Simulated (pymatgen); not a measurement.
# Li₂Si: X-ray and neutron lines compared

Li₂Si in the trigonal space group R3̄m; a = 4.342 Å and c = 18.397 Å (computed by DFT). The two patterns below are simulations from the same structure, for Cu Kα₁ radiation (1.5406 Å) and neutrons of 1.594 Å (without magnetic scattering). The axis d doesn’t depend on the wavelength, so lines of the same planes stand at the same place.

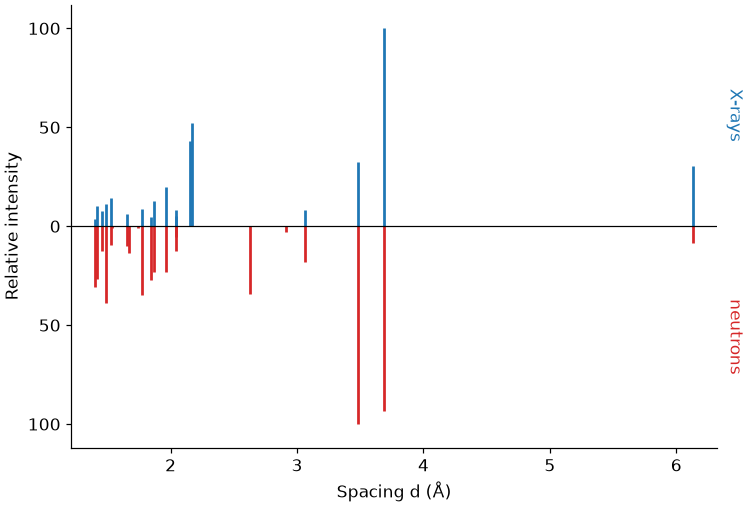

In the range that both cover, (101) (d = 3.684 Å) is the strongest line with X-rays and (012) (d = 3.481 Å) with neutrons. (012) goes from 32 % with X-rays to 100 % with neutrons. X-rays scatter from electrons, so Si with 14 of them outweighs Li with 3, and the atoms' scattering falls off towards small d. Neutrons scatter from nuclei, without such a fall-off, and with scattering lengths that have nothing to do with the number of electrons: 4.1 fm for Si and −1.9 fm for Li. The negative sign of Li means a phase opposite to that of the other nuclei. The X-ray pattern was computed with the atoms at rest, the neutron pattern with B factors of 0.9 to 1.2 Å². Both patterns are scaled to their strongest line in the range shown; lines under about 2 % are missing. The run says nothing on whether this crystal structure is the stable one.

Measured cost of the runs behind these results (pymatgen, Li2Si), all on 1 thread of Arm Neoverse V1, shared host:

| run | wall time |
| --- | --- |
| X-ray powder pattern | 1.5 s |
| neutron powder pattern | 1.6 s |
